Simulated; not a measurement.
Geometry relaxation of P (part 1 of 3)

P (P-1, 24 atoms in the cell), computed with DFT, PBE, plane-wave PAW, default files, scalar-relativistic, frozen cores, no spin polarisation.

Its volume is 1.06 times that of the source entry. It belongs to a series of runs on one base structure; here: volume scaled by 1.06, ions relaxed. Figures and captions count atoms from 1; the log counts them from 0 in places.

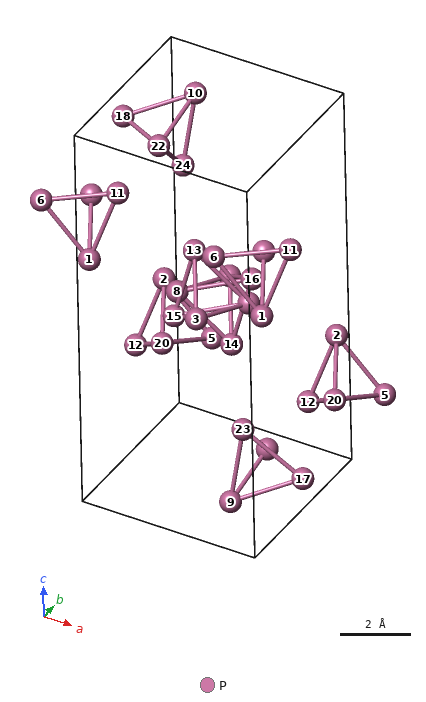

**Figure 1.** The structure as given in the input (ball-and-stick view of the cell of the calculation, seen slightly off an axis; atoms are numbered from 1 in the order of the input). Near neighbours in the crystal (not all of them lie inside the picture): P has 3 P at 2.25 to 2.26 Å.

### The input
```yaml
crystal:
  lattice:
    - [5.6109293618, 0.0, 0.0]
    - [-2.0323592637, 10.9099470648, 0.0]
    - [-1.918130783, -1.2906169115, 10.9996844047]
  atoms:
    - { symbol: P, position: [0.0774652601, -0.0090722636, 0.6756881485] }
    - { symbol: P, position: [0.9225347399, 1.0090722636, 0.3243118515] }
    - { symbol: P, position: [0.5856218677, 0.1789979396, 0.5409039629] }
    - { symbol: P, position: [0.4143781323, 0.8210020604, 0.4590960371] }
    - { symbol: P, position: [0.1715075132, 0.0509568667, 0.1894728141] }
    - { symbol: P, position: [0.8284924868, 0.9490431333, 0.8105271859] }
    - { symbol: P, position: [0.7783344684, 0.3781055472, 0.559892249] }
    - { symbol: P, position: [0.2216655316, 0.6218944528, 0.440107751] }
    - { symbol: P, position: [0.6904596044, 0.3030661573, 0.0243379899] }
    - { symbol: P, position: [0.3095403956, 0.6969338427, 0.9756620101] }
    - { symbol: P, position: [0.2386460186, 0.0141061297, 0.8756473741] }
    - { symbol: P, position: [0.7613539814, 0.9858938703, 0.1243526259] }
    - { symbol: P, position: [0.5021293297, 0.3179435809, 0.6777623154] }
    - { symbol: P, position: [0.4978706703, 0.6820564191, 0.3222376846] }
    - { symbol: P, position: [0.37323916, 0.3228474032, 0.4778842676] }
    - { symbol: P, position: [0.62676084, 0.6771525968, 0.5221157324] }
    - { symbol: P, position: [0.0785172127, 0.3666778236, 0.1300693873] }
    - { symbol: P, position: [0.9214827873, 0.6333221764, 0.8699306127] }
    - { symbol: P, position: [0.0078123538, 0.1456978962, 0.7997364168] }
    - { symbol: P, position: [0.9921876462, 0.8543021038, 0.2002635832] }
    - { symbol: P, position: [0.8028353212, 0.4899966899, 0.1347049794] }
    - { symbol: P, position: [0.1971646788, 0.5100033101, 0.8652950206] }
    - { symbol: P, position: [0.7633479972, 0.3178406045, 0.2288122027] }
    - { symbol: P, position: [0.2366520028, 0.6821593955, 0.7711877973] }
kpoints:
  mp_grid: { grid: [6, 3, 3] }
scf:
  occupations: { method: fermi_dirac, width: 0.02 }
hamiltonian:
  xc: pbe
  pseudopotentials: { kind: paw, frozen_core: stored }
output:
  forces: true
  stress: true
  populations: true
  efg: {}
  write_density: true
  write_potential: true
  elf: true
  volumetric_format: npy
relax:
  f_tol: 0.02
  max_steps: 60
```

Hardware: 4 threads of Intel Xeon (Sapphire Rapids), 64 GiB of memory available, shared host.

Launched with:
```bash
dft run input.yaml --threads 4 --pin off --max-ram 8192MiB --backend cpu --events-out ev --progress --plain --runs-dir out
```

### Log
```
Warning: output.stress: scf.convergence.dr2_threshold = 1e-7 eV (the SCF's general default) is looser than the 2.4e-9 eV advised for a printed stress (1e-10 eV for each atom of the cell: 24). What an SCF threshold leaves in a stress goes as its square root, and in the free energy as the threshold itself, and one threshold admits the most on a small cell: of the crystals measured, under no hybrid functional and no lock of the moments, on runs that ended without the residual-converged pass, on stresses that held no estimate of that error, the worst erred by over 100 MPa in a component at 1e-7 eV an atom and by under 5 at 1e-10. Every solve of this run answers to scf.convergence.dr2_threshold, and the tensor of one is reported: a single SCF on the reported geometry and on this run's grids (its basis.xc_grid and basis.ecutrho_ratio typed), with scf.convergence.dr2_threshold at 2.4e-9 eV or tighter, prints it and tightens no other solve. Else set scf.convergence.dr2_threshold to 2.4e-9 eV or tighter. The threshold is an SCF's pass mark: one that does not reach it within its budget of iterations ends unconverged, or closes short of it on a stop that the run arms, and scf.convergence.dr2_threshold's page says what that costs each kind of run
Engine: dft, x86_64-unknown-linux-gnu
Pseudopotentials: kind: paw
Pseudopotential: P, paw, valence charge 5, recommended cutoff 420 eV (normal), P.paw
Functional definition: PBE
  parameter kappa = 0.804
  parameter beta = 0.06672455060314922
  exchange = pbe_x(kappa = kappa, mu = beta*pi^2/3)
  correlation = pbe_c(beta = beta)
Crystal: 24 atoms, lattice volume = 673.345 Å³
Basis set: ecut = 420 eV, 13197 PW (Γ), exchange–correlation on 80×150×160 points (8 copies of the dense FFT grid, shifted against one another)
Bands: 84, of which v1, the nominal top of the filled ones, is band 60 counted from 1 (59 counted from 0)
Symmetry: 2 space group operations
Space group: P-1 (ITA 2), of the structure as read, at distance tolerance 8.8e-5 Å
k-points: 28 of 54
Non-local potential: P, projectors of the file, l = 0: 2, l = 1: 2, l = 2: 2
PAW form: soft (Blöchl's): semilocal exchange-correlation on the pseudo side does not see the compensation charge
PAW one-centre angular grid: P, 110 points (default); XC on 64 Gauss nodes
Initial density: superposition of atomic densities (neutral atoms: chi_scale 0, normalization atom), corrected by the library's trained network
Initial wavefunctions: pseudopotential atomic-orbital guess
Functional: x = pbe(κ = 0.804, μ = 0.2195149727645171), c = pbe(β = 0.06672455060314922)
SCF iter   1: F=—  HF=-18133.388751 eV  |F-HF|=—  |Δ(HF+E_count)|=         —  Δρ=8.82e-3  dr2=1.35e0  ethr=1.77e-3  ⟨swp⟩=8.6  Hψ=13676  notcnv=0
preconditioner: auto → Resta (q_TF=auto, 2.047 Å⁻¹)  ε∞=4.4  [insulator: Δε(μ)=3.056 eV  Ē_g=8.478 eV  σ=0.020 eV  W_gap=1.00  n_scr=100 (ndim 8)  ℏωp=15.7 eV  f_vac=0.000  D(μ)=0.00/eV (n_scr^D=0)  ε∞_Penn≈4.4]
SCF iter   2: F=—  HF=-18133.053270 eV  |F-HF|=—  |Δ(HF+E_count)|=   3.35e-1  Δρ=3.97e-3  dr2=2.51e-1  ethr=1.13e-3  ⟨swp⟩=3.4  Hψ=3949  notcnv=0  defer=449
SCF iter   3: F=—  HF=-18132.997591 eV  |F-HF|=—  |Δ(HF+E_count)|=   5.57e-2  Δρ=1.15e-3  dr2=1.83e-2  ethr=2.09e-4  ⟨swp⟩=3.0  Hψ=3678  notcnv=0  defer=473
SCF iter   4: F=—  HF=-18133.000635 eV  |F-HF|=—  |Δ(HF+E_count)|=   3.04e-3  Δρ=5.96e-4  dr2=9.49e-3  ethr=1.52e-5  ⟨swp⟩=4.1  Hψ=4902  notcnv=0  defer=473
SCF iter   5: F=—  HF=-18133.000124 eV  |F-HF|=—  |Δ(HF+E_count)|=   5.11e-4  Δρ=1.41e-4  dr2=2.27e-4  ethr=7.91e-6  ⟨swp⟩=2.6  Hψ=3405  notcnv=0  defer=473
SCF iter   6: F=—  HF=-18133.000403 eV  |F-HF|=—  |Δ(HF+E_count)|=   2.78e-4  Δρ=6.70e-5  dr2=1.05e-4  ethr=1.89e-7  ⟨swp⟩=2.5  Hψ=4053  notcnv=0  defer=473
SCF iter   7: F=—  HF=-18133.000395 eV  |F-HF|=—  |Δ(HF+E_count)|=   7.90e-6  Δρ=2.45e-5  dr2=1.26e-5  ethr=8.73e-8  ⟨swp⟩=2.2  Hψ=3066  notcnv=0  defer=473
SCF iter   8: F=-18133.000395 eV  HF=-18133.000395 eV  |F-HF|=5.44e-9  |Δ(HF+E_count)|=   5.80e-7  Δρ=7.37e-6  dr2=9.59e-7  ethr=8.33e-9  ⟨swp⟩=13.0  Hψ=22536  notcnv=0
SCF 1 converged in 8 iterations: F = -18133.000395 eV  dr2 = 9.59e-7
  greatest PAW one-centre occupation: 0.828 electrons in one spin orbital (limit 2), on the P atom at site 9 (counted from 0), in its partial waves of l = 0
relax step   1: F+E_penalty+E_count = -18133.00039521 eV  Δ(F+E_penalty+E_count) = +0.000e0 eV  max|allowed force component| = 9.787e-1 eV/Å  Δτ_max = 0.0000 Å  (8 SCF iters, dr2 threshold 1.00e-5 eV, accepted)
Initial density: handed on by an earlier stage of this run
Initial wavefunctions: those handed on with the density
iter 1 solved again at ethr=3.57e-5 eV; its pass at ethr=3.10e-3 eV (dr2=4.29e-2 eV) is discarded
SCF iter   1: F=—  HF=-18133.280855 eV  |F-HF|=—  |Δ(HF+E_count)|=         —  Δρ=1.88e-3  dr2=4.38e-2  ethr=3.57e-5  ⟨swp⟩=2.1  Hψ=9201  notcnv=0  defer=469
preconditioner: auto → Resta (q_TF=auto, 2.047 Å⁻¹)  ε∞=4.4  [insulator: Δε(μ)=3.069 eV  Ē_g=8.561 eV  σ=0.020 eV  W_gap=1.00  n_scr=100 (ndim 8)  ℏωp=15.7 eV  f_vac=0.001  D(μ)=0.00/eV (n_scr^D=0)  ε∞_Penn≈4.4]
SCF iter   2: F=—  HF=-18133.269711 eV  |F-HF|=—  |Δ(HF+E_count)|=   1.11e-2  Δρ=7.88e-4  dr2=5.68e-3  ethr=3.57e-5  ⟨swp⟩=2.6  Hψ=3391  notcnv=0  defer=469
SCF iter   3: F=—  HF=-18133.268144 eV  |F-HF|=—  |Δ(HF+E_count)|=   1.57e-3  Δρ=2.58e-4  dr2=8.77e-4  ethr=4.74e-6  ⟨swp⟩=2.6  Hψ=4406  notcnv=0  defer=469
SCF iter   4: F=—  HF=-18133.268056 eV  |F-HF|=—  |Δ(HF+E_count)|=   8.79e-5  Δρ=8.74e-5  dr2=7.72e-5  ethr=7.31e-7  ⟨swp⟩=2.4  Hψ=3371  notcnv=0  defer=469
SCF iter   5: F=-18133.268077 eV  HF=-18133.268075 eV  |F-HF|=2.41e-6  |Δ(HF+E_count)|=   1.86e-5  Δρ=2.49e-5  dr2=7.78e-6  ethr=4.99e-8  ⟨swp⟩=13.2  Hψ=23277  notcnv=0
SCF 2 converged in 5 iterations: F = -18133.268077 eV  dr2 = 7.78e-6
relax step   2: F+E_penalty+E_count = -18133.26807732 eV  Δ(F+E_penalty+E_count) = -2.677e-1 eV  max|allowed force component| = 4.128e-1 eV/Å  Δτ_max = 0.0341 Å  (5 SCF iters, dr2 threshold 5.99e-5 eV, accepted)
iter 1 solved again at ethr=1.70e-4 eV; its pass at ethr=3.10e-3 eV (dr2=2.04e-1 eV) is discarded
SCF iter   1: F=—  HF=-18133.337210 eV  |F-HF|=—  |Δ(HF+E_count)|=         —  Δρ=5.15e-3  dr2=2.11e-1  ethr=1.70e-4  ⟨swp⟩=2.4  Hψ=10933  notcnv=0  defer=474
preconditioner: auto → Resta (q_TF=auto, 2.047 Å⁻¹)  ε∞=4.3  [insulator: Δε(μ)=3.153 eV  Ē_g=8.662 eV  σ=0.020 eV  W_gap=1.00  n_scr=100 (ndim 8)  ℏωp=15.7 eV  f_vac=0.002  D(μ)=0.00/eV (n_scr^D=0)  ε∞_Penn≈4.3]
SCF iter   2: F=—  HF=-18133.307951 eV  |F-HF|=—  |Δ(HF+E_count)|=   2.93e-2  Δρ=2.32e-3  dr2=2.33e-2  ethr=1.70e-4  ⟨swp⟩=2.9  Hψ=3069  notcnv=0  defer=474
SCF iter   3: F=—  HF=-18133.305583 eV  |F-HF|=—  |Δ(HF+E_count)|=   2.37e-3  Δρ=1.07e-3  dr2=5.29e-3  ethr=1.94e-5  ⟨swp⟩=3.1  Hψ=3330  notcnv=0  defer=475
SCF iter   4: F=—  HF=-18133.305102 eV  |F-HF|=—  |Δ(HF+E_count)|=   4.81e-4  Δρ=1.37e-4  dr2=3.38e-4  ethr=4.41e-6  ⟨swp⟩=2.9  Hψ=4540  notcnv=0  defer=477
SCF iter   5: F=—  HF=-18133.305110 eV  |F-HF|=—  |Δ(HF+E_count)|=   8.20e-6  Δρ=5.34e-5  dr2=4.63e-5  ethr=2.82e-7  ⟨swp⟩=2.0  Hψ=2885  notcnv=0  defer=477
SCF iter   6: F=-18133.305115 eV  HF=-18133.305115 eV  |F-HF|=7.37e-7  |Δ(HF+E_count)|=   4.86e-6  Δρ=1.99e-5  dr2=7.11e-6  ethr=8.88e-9  ⟨swp⟩=13.1  Hψ=22985  notcnv=0
SCF 3 converged in 6 iterations: F = -18133.305115 eV  dr2 = 7.11e-6
  greatest PAW one-centre occupation: 0.827 electrons in one spin orbital (limit 2), on the P atom at site 9 (counted from 0), in its partial waves of l = 0
relax step   3: F+E_penalty+E_count = -18133.30511457 eV  Δ(F+E_penalty+E_count) = -3.704e-2 eV  max|allowed force component| = 7.510e-2 eV/Å  Δτ_max = 0.1183 Å  (6 SCF iters, dr2 threshold 1.07e-5 eV, accepted)
SCF iter   1: F=—  HF=-18133.331889 eV  |F-HF|=—  |Δ(HF+E_count)|=         —  Δρ=3.36e-3  dr2=7.70e-2  ethr=7.54e-4  ⟨swp⟩=6.1  Hψ=6593  notcnv=0  defer=472
preconditioner: auto → Resta (q_TF=auto, 2.047 Å⁻¹)  ε∞=4.3  [insulator: Δε(μ)=3.161 eV  Ē_g=8.645 eV  σ=0.020 eV  W_gap=1.00  n_scr=100 (ndim 8)  ℏωp=15.7 eV  f_vac=0.001  D(μ)=0.00/eV (n_scr^D=0)  ε∞_Penn≈4.3]
SCF iter   2: F=—  HF=-18133.322146 eV  |F-HF|=—  |Δ(HF+E_count)|=   9.74e-3  Δρ=1.57e-3  dr2=9.36e-3  ethr=6.42e-5  ⟨swp⟩=3.2  Hψ=4214  notcnv=0  defer=473
SCF iter   3: F=—  HF=-18133.321764 eV  |F-HF|=—  |Δ(HF+E_count)|=   3.83e-4  Δρ=6.12e-4  dr2=1.65e-3  ethr=7.80e-6  ⟨swp⟩=2.5  Hψ=3534  notcnv=0  defer=473
SCF iter   4: F=—  HF=-18133.321753 eV  |F-HF|=—  |Δ(HF+E_count)|=   1.08e-5  Δρ=8.27e-5  dr2=1.08e-4  ethr=1.37e-6  ⟨swp⟩=2.5  Hψ=3566  notcnv=0  defer=473
SCF iter   5: F=—  HF=-18133.321755 eV  |F-HF|=—  |Δ(HF+E_count)|=   2.49e-6  Δρ=3.13e-5  dr2=8.70e-6  ethr=8.99e-8  ⟨swp⟩=2.7  Hψ=3617  notcnv=0  defer=473
SCF iter   6: F=—  HF=-18133.321396 eV  |F-HF|=—  |Δ(HF+E_count)|=   3.59e-4  Δρ=1.12e-5  dr2=2.65e-6  ethr=7.25e-9  ⟨swp⟩=2.6  Hψ=3631  notcnv=0  defer=473
SCF iter   7: F=—  HF=-18133.321397 eV  |F-HF|=—  |Δ(HF+E_count)|=   3.77e-7  Δρ=4.06e-6  dr2=3.58e-7  ethr=2.21e-9  ⟨swp⟩=2.2  Hψ=3215  notcnv=0  defer=473
SCF iter   8: F=-18133.321397 eV  HF=-18133.321397 eV  |F-HF|=1.29e-8  |Δ(HF+E_count)|=   7.80e-8  Δρ=1.23e-6  dr2=2.08e-8  ethr=8.33e-11  ⟨swp⟩=10.9  Hψ=17152  notcnv=0
SCF 4 converged in 8 iterations: F = -18133.321397 eV  dr2 = 2.08e-8
relax step   4: F+E_penalty+E_count = -18133.32139685 eV  Δ(F+E_penalty+E_count) = -1.628e-2 eV  max|allowed force component| = 3.570e-2 eV/Å  Δτ_max = 0.0828 Å  (8 SCF iters, accepted)
SCF iter   1: F=—  HF=-18133.325170 eV  |F-HF|=—  |Δ(HF+E_count)|=         —  Δρ=1.43e-3  dr2=1.34e-2  ethr=1.28e-4  ⟨swp⟩=5.6  Hψ=6559  notcnv=0  defer=472
preconditioner: auto → Resta (q_TF=auto, 2.047 Å⁻¹)  ε∞=4.3  [insulator: Δε(μ)=3.167 eV  Ē_g=8.649 eV  σ=0.020 eV  W_gap=1.00  n_scr=100 (ndim 8)  ℏωp=15.7 eV  f_vac=0.001  D(μ)=0.00/eV (n_scr^D=0)  ε∞_Penn≈4.3]
SCF iter   2: F=—  HF=-18133.323541 eV  |F-HF|=—  |Δ(HF+E_count)|=   1.63e-3  Δρ=6.78e-4  dr2=1.79e-3  ethr=1.12e-5  ⟨swp⟩=3.0  Hψ=4401  notcnv=0  defer=472
SCF iter   3: F=—  HF=-18133.323403 eV  |F-HF|=—  |Δ(HF+E_count)|=   1.38e-4  Δρ=2.85e-4  dr2=3.96e-4  ethr=1.49e-6  ⟨swp⟩=2.5  Hψ=2881  notcnv=0  defer=472
SCF iter   4: F=—  HF=-18133.323393 eV  |F-HF|=—  |Δ(HF+E_count)|=   9.87e-6  Δρ=3.46e-5  dr2=2.20e-5  ethr=3.30e-7  ⟨swp⟩=2.7  Hψ=3798  notcnv=0  defer=472
SCF iter   5: F=—  HF=-18133.323037 eV  |F-HF|=—  |Δ(HF+E_count)|=   3.56e-4  Δρ=1.49e-5  dr2=2.00e-6  ethr=1.84e-8  ⟨swp⟩=2.7  Hψ=3588  notcnv=0  defer=472
SCF iter   6: F=—  HF=-18133.323038 eV  |F-HF|=—  |Δ(HF+E_count)|=   1.19e-6  Δρ=4.78e-6  dr2=5.63e-7  ethr=1.67e-9  ⟨swp⟩=2.6  Hψ=3790  notcnv=0  defer=472
SCF iter   7: F=-18133.323038 eV  HF=-18133.323038 eV  |F-HF|=1.03e-8  |Δ(HF+E_count)|=   1.84e-8  Δρ=1.65e-6  dr2=3.79e-8  ethr=8.33e-11  ⟨swp⟩=10.4  Hψ=20391  notcnv=0
SCF 5 converged in 7 iterations: F = -18133.323038 eV  dr2 = 3.79e-8
relax step   5: F+E_penalty+E_count = -18133.32303844 eV  Δ(F+E_penalty+E_count) = -1.642e-3 eV  max|allowed force component| = 4.708e-3 eV/Å  Δτ_max = 0.0414 Å  (7 SCF iters, accepted)
```

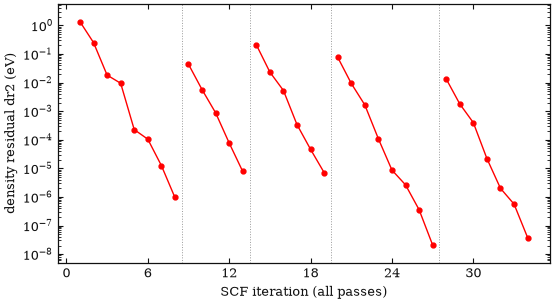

**Figure 2.** Convergence of the self-consistent field: density residual dr2 against the SCF iteration. The dotted lines part the SCF passes of the relaxation: geometry steps, rejected trials and re-solves on a re-selected basis. The 5 passes take 5 to 8 iterations each, 34 in all.

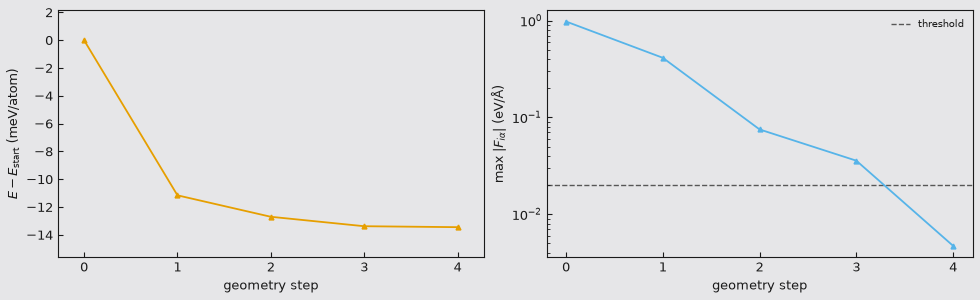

**Figure 3.** Progress of the relaxation, step by step (the first geometry is step 0 here and step 1 in the log).

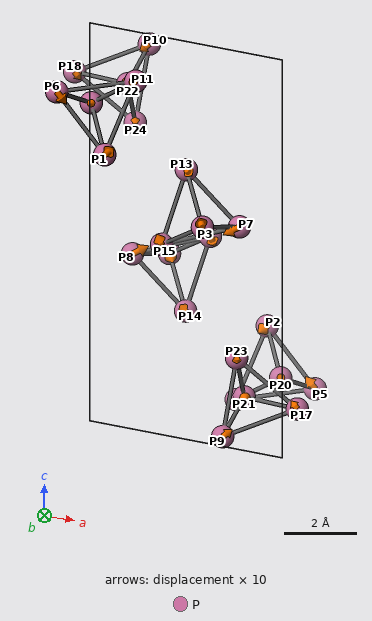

**Figure 4.** The starting structure with the displacements as orange arrows, magnified 10 times (ball-and-stick view of the cell of the calculation, along the b axis). After 4 geometry steps the energy has fallen by 13.4 meV per atom. Largest force component: 0.98 eV/Å at the start, 0.0047 eV/Å at the end. The largest moves, 0.054 Å, are those of P7 and P8. The lattice vectors keep their values. Among the contacts that change: P1–P19 2.256 → 2.210 Å, P10–P18 2.251 → 2.208 Å. The space group stays P-1 (No. 2). (Atoms are counted from 1 in the order of the input.)

```
NSCF: frozen V_eff on 28 k-points
the band table was solved once a step of the walk had ended and its energy, with any forces and stress, was formed, with the checks that follow a solve (14424 applications of the Hamiltonian). They found nothing against the state; the energy, forces and stress were not computed again (output.eigenvalues in the input reference)
SCF converged after 7 iterations
Free energy (F): -18133.323038 eV
Harris-Foulkes:  -18133.323038 eV  (|F-HF|=1.03e-8)
Internal energy: -18133.323038 eV  (E = F + TS)
E sigma→0 (E₀):  -18133.323038 eV
Fermi energy:    3.359458 eV
--- Per-component energies (eV) ---
  E_band       = -320.455585
  E_kinetic    = 1656.623971
  E_local      = -3130.307402  (includes V_loc(G=0)·N_el)
  E_nonlocal   = 818.410285
  E_hartree    = 972.528028
  E_xc         = -1454.794378
  E_vxc        = -1428.822398  (∫ρ·V_xc dr)
  E_paw        = -13664.727003  (= ΣΔE_a)
  E_vpaw       = -181.415869  (= ΣTr[D̂ρ^β])
  E_aug_tail   = 0.000078  (compensation charges beyond the density's cutoff)
  E_ewald      = -3331.056617
  E_smearing   = -0.000000  (= −TS)
  E_closure    = -0.000000  (closes the sum)
  Σ components = -18133.323038   (vs F -18133.323038, Δ=0.00e0)
```

The run behind this (24 atoms in its input) took 1.7 min of wall time on 4 threads of Intel Xeon Platinum 8488C (Sapphire Rapids). The machine was shared, and the program was a development build.
